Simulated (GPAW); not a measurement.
# X-ray absorption near the Si K edge of BaAlSiH

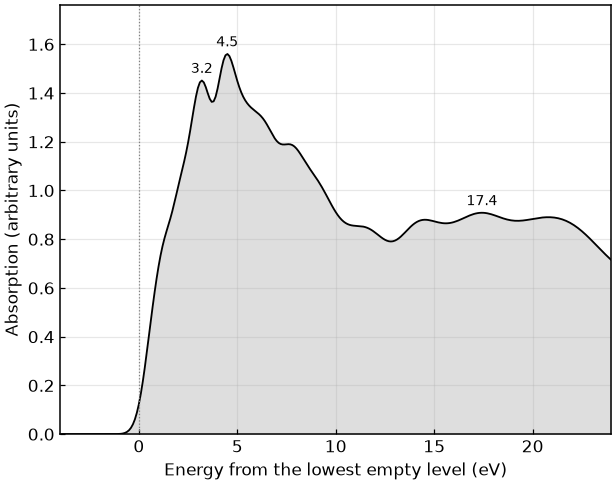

BaAlSiH (space group P3m1, No. 156), a = 4.334 Å and c = 5.263 Å. The absorbing Si atom has three Al at 2.54 Å as nearest neighbours. The Si K edge was computed with LDA in GPAW, from dipole transitions into the empty bands. One of the 12 atoms of the repeated cell carries a full core hole. The lines are broadened by a Gaussian of 0.9 eV full width that widens to 3.5 eV at 25 eV.

The curve peaks 4.5 eV above the lowest empty level, with others at 3.2 eV and 17.4 eV. It climbs through half its greatest height at 1.2 eV. The cell is small for a core hole: its images are 6.8 Å away. The run says nothing on whether this crystal structure is the stable one.

Measured cost of the runs behind these results (GPAW, LDA, BaAlSiH, cutoff 430 eV), all on 4 MPI ranks of Intel Xeon Platinum 8488C (Sapphire Rapids), shared host:

| run | atoms | k-mesh | spectrum's k-mesh | empty bands | core hole | wall time |
| --- | --- | --- | --- | --- | --- | --- |
| SCF | 4 | 7×7×5 | – | – | – | 9.2 s |
| core-level spectrum | 12 | 3×3×3 | 4×4×4 | 155 | FCH | 2.4 min |
